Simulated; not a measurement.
**C: 7 runs along one coordinate**

System: C (4 atoms in the cell).
Method: Kohn-Sham DFT of a periodic cell, PBEsol, all-electron LAPW, scalar-relativistic, no spin polarisation.

The 7 runs differ only in the geometry, by an even scaling of the cell at fixed fractional positions. The structure derives from an entry of the Crystallography Open Database.

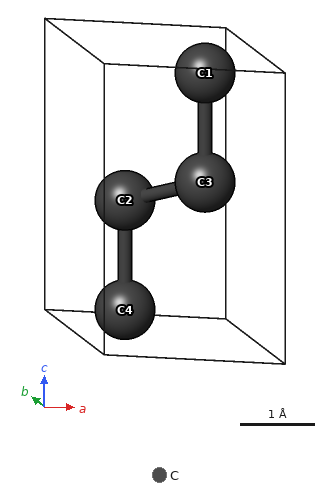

Figure 1. The structure of run 4 (ball-and-stick view of the cell of the calculation, seen slightly off an axis; atoms are numbered from 1 in the order of the input). An atom can appear more than once, as a periodic image.

### Input of run 4
```yaml
crystal:
  lattice:
    - [2.5221, 0.0, 0.0]
    - [-1.26105, 2.1842026709, 0.0]
    - [0.0, 0.0, 4.1186]
  atoms:
    - { symbol: C, position: [0.6666666667, 0.3333333333, 0.9375] }
    - { symbol: C, position: [0.3333333333, 0.6666666667, 0.4375] }
    - { symbol: C, position: [0.6666666667, 0.3333333333, 0.5625] }
    - { symbol: C, position: [0.3333333333, 0.6666666667, 0.0625] }
kpoints:
  mp_grid: { grid: [12, 12, 7] }
scf:
  occupations: { method: fermi_dirac, width: 0.05 }
hamiltonian:
  xc: pbesol
  pseudopotentials: { kind: all_electron, lapw: { basis_error: 0.001 } }
output:
  forces: true
  stress: true
  eigenvalues: true
```

Command:
```bash
dft run input.yaml --threads 2 --pin off --max-ram 8192MiB --backend cpu --events-out ev --progress --plain --runs-dir out
```

Lattice vectors (Å) and fractional positions of run 4:
```
   2.522100    0.000000    0.000000
  -1.261050    2.184203    0.000000
   0.000000    0.000000    4.118600
C   0.666667  0.333333  0.937500
C   0.333333  0.666667  0.437500
C   0.666667  0.333333  0.562500
C   0.333333  0.666667  0.062500
```

Run 3 differs from it as follows:
```diff
-    - [2.5221, 0.0, 0.0]
-    - [-1.26105, 2.1842026709, 0.0]
-    - [0.0, 0.0, 4.1186]
+    - [2.5051726443, 0.0, 0.0]
+    - [-1.2525863222, 2.1695431509, 0.0]
+    - [0.0, 0.0, 4.0909575564]
```

### Results, with one run withheld

```tsv
run	volume per atom (Å³)	free energy per atom, from the lowest run given (meV)	pressure (GPa)	gap on the mesh (eV)
1	5.332	23.71	27.09	2.93
2	5.445	8.53	15.98	3.01
3	5.559	?	?	?
4	5.672	0.00	−3.34	3.14
5	5.786	5.37	−11.71	3.21
6	5.899	16.40	−19.33	3.27
7	6.012	32.58	−26.26	3.32
```

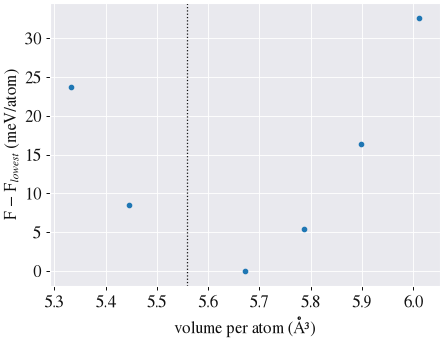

Figure 2. Free energy per atom of the runs given; the dotted line marks run 3.

What should run 3 give?

A cubic polynomial in V^(−2/3) (the Birch–Murnaghan form), fitted to the 6 runs given, misses them by at most 0.03 meV per atom. With x = V^(−2/3) − 0.31403 Å⁻², it reads F = 0.21679 − 700.86 x + 1.7956e+05 x² − 1.0538e+05 x³ (meV per atom). At run 3 it gives 0.82 meV per atom, and the run itself gives 0.85. The slope of the fit gives a pressure −dF/dV of 5.86 GPa there, and the run prints 5.87 GPa. The fit has its minimum at 5.630 Å³ per atom, where V d²F/dV² gives 452 GPa. Cell shape and fractional positions are held, so this is the stiffness under even scaling; the relaxed bulk modulus wasn't computed. The gap on the mesh goes, without turning, from 2.93 eV in run 1 to 3.32 eV in run 7; run 3 has 3.08 eV. These are gaps of this functional on this mesh, which can miss the band edges; they aren't the measured gap.

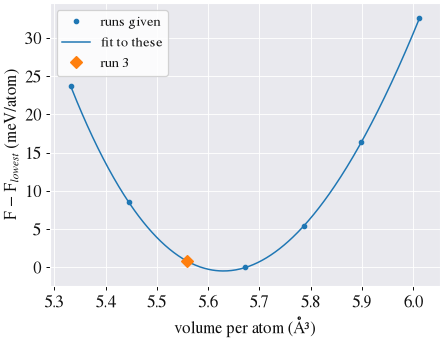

Figure 3. The fit and the withheld run.

### Output, shortened to warnings, some set-up lines, iterations and results (run 3)
```
Basis set: ecut = 455.0324350040555 eV, 525 PW (Γ), exchange–correlation at level 2
Symmetry: 24 space group operations
k-points: 76 of 1008
Initial density: superposition of atomic densities (chi_scale 0.1, normalization cell)
[...]
SCF iter   1: F=—  HF=-4131.730167 eV  |F-HF|=—  |Δ(HF+E_count)|=         —  Δρ=1.40e-1  dr2=3.12e0  ethr=1.29e-2  ⟨swp⟩=2.1  Hψ=9111  notcnv=0
SCF iter   2: F=—  HF=-4130.431525 eV  |F-HF|=—  |Δ(HF+E_count)|=    1.30e0  Δρ=5.41e-2  dr2=4.32e-1  ethr=1.29e-2  ⟨swp⟩=3.0  Hψ=3302  notcnv=0
SCF iter   3: F=—  HF=-4130.270223 eV  |F-HF|=—  |Δ(HF+E_count)|=   1.61e-1  Δρ=3.99e-3  dr2=1.06e-3  ethr=4.40e-6  ⟨swp⟩=2.9  Hψ=6393  notcnv=0
SCF iter   4: F=—  HF=-4130.270296 eV  |F-HF|=—  |Δ(HF+E_count)|=   7.29e-5  Δρ=2.95e-4  dr2=7.54e-6  ethr=4.40e-6  ⟨swp⟩=2.0  Hψ=2739  notcnv=0
SCF iter   5: F=-4130.270299 eV  HF=-4130.270299 eV  |F-HF|=3.15e-8  |Δ(HF+E_count)|=   3.62e-6  Δρ=1.96e-5  dr2=2.67e-8  ethr=3.14e-8  ⟨swp⟩=3.0  Hψ=3161  notcnv=0
SCF 1 converged in 5 iterations: F = -4130.270299 eV  dr2 = 2.67e-8
SCF converged after 5 iterations
Free energy (F): -4130.270299 eV
Harris-Foulkes:  -4130.270299 eV  (|F-HF|=3.15e-8)
Internal energy: -4130.270299 eV  (E = F + TS)
E sigma→0 (E₀):  -4130.270299 eV
Fermi energy:    15.822698 eV
--- Per-component energies (eV) ---
  E_band       = -1925.447087
  E_kinetic    = 4115.343028
  E_xc         = -574.133833
  E_electrostatic = -7671.479494  (all electrons and nuclei)
  E_smearing   = -0.000000  (= −TS)
  E_closure    = 0.000000  (closes the sum)
  E_atoms      = -4091.869433  (free atoms, spherical and without spin; not in F)
  Σ components = -4130.270299   (vs F -4130.270299, Δ=0.00e0)
  Basis errors (estimates in eV, not in F): energy 6.6e-4 per atom: plane waves 6.1e-4 (3.8e-4 summed), levels above the bands 1.3e-55, relativity 4.6e-9, radial functions 4.1e-5, core shells 0.0e0; eigenvalues (radial functions only) 1.6e-6; not estimated: angular momenta, meshes, grids; target …
--- Forces (eV/Å), atoms counted from 1 ---
  atom   1  C      0.00000000    -0.00000000    -0.03982377
  atom   2  C     -0.00000000     0.00000000    -0.03982377
  atom   3  C      0.00000000    -0.00000000     0.03982377
  atom   4  C     -0.00000000     0.00000000     0.03982377
  max |Σ_I F_I| component: 1.62e-17 eV/Å
--- Stress (GPa, compression-positive) ---
       -2.983909       0.000000       0.000000
        0.000000      -2.983909       0.000000
        0.000000       0.000000      23.566171
  P = ⅓ Tr σ = 5.8661 GPa (58.661 kbar)
```

Timing: 7 timed runs behind this (PBEsol single point; inputs of 4 atoms) took 5.8 to 6 s of wall time each (median 6 s), on 2 threads of Arm Neoverse V2. The hosts were shared with other jobs. The program was a development build.
